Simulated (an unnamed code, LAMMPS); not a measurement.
# Settings and their price: amorphous SiO1.8 (101 atoms)

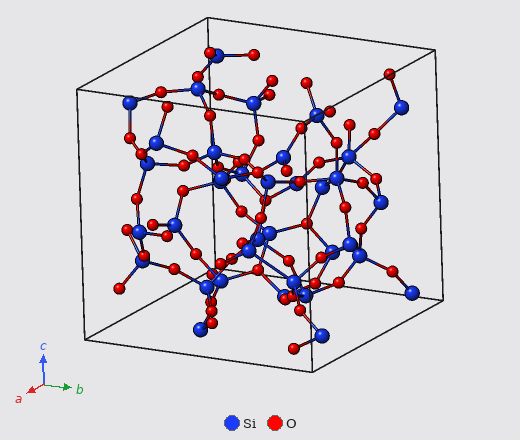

The cell (silicon blue, oxygen red). Bonds to atoms that aren't drawn are left out.

Density of this cell: 2.19 g/cm³. The cell holds 101 atoms: 36 Si and 65 O. Its edges and angles: a = 11.593 Å, b = 11.593 Å, c = 11.593 Å, α = 90.0°, β = 90.0°, γ = 90.0°. 101 atoms (36 Si, 65 O) placed at random at 2.19 g/cm³, melted at 5000 K for 10 ps at fixed volume with the Tersoff Si-O potential (Munetoh et al., Comput. Mater. Sci. 39, 334 (2007)). Quenched from 5000 K to 300 K at 20 K/ps and fixed volume, annealed at 1900 K for 50 ps, held 5 ps, then minimised at fixed cell.

Geometry: as built.

Reference run: Kohn-Sham DFT, PBE, PAW (set soft_2), plane waves (unnamed code), cutoff 420 eV, Γ point, gaussian smearing of 0.025 eV.

| Quantity | Value |
| --- | --- |
| r.m.s. force component | 1.612 eV/Å |
| pressure | 0.7835 GPa |
| gap (highest filled to lowest empty level) | 0.1659 eV |
| SCF cycles | 15 |
| time | 30 s on 4 threads of Arm Neoverse V1, shared host |

Variants, in no order:
A. rPW86 exchange with PBE correlation+rVV10
B. support functions medium
C. scf.occupations.method = "methfessel_paxton" and scf.occupations.width = 0.1
D. functional r2SCAN (500 eV)

Q: Order the variants from the smallest to the largest r.m.s. change of the forces.

B, C, A, D.

```csv
variant,"Δ force, r.m.s. (meV/Å)",share of r.m.s. force (%)
B. support functions medium,0.651,0.0404
C. scf.occupations.method = "methfessel_paxton" and scf.occupations.width = 0.1,16.8,1.04
A. rPW86 exchange with PBE correlation+rVV10,57.8,3.59
D. functional r2SCAN (500 eV),172,10.7
```

[Logs are printed without paths, hosts, clocks, repeated set-up lines and the standing remarks that a program may print on its own settings, such as how far it seeks lower states.]

[Hosts, paths, dates, database ids (printed as entryN), source tags and the programs' standing remarks are cut or masked in the printed files.]
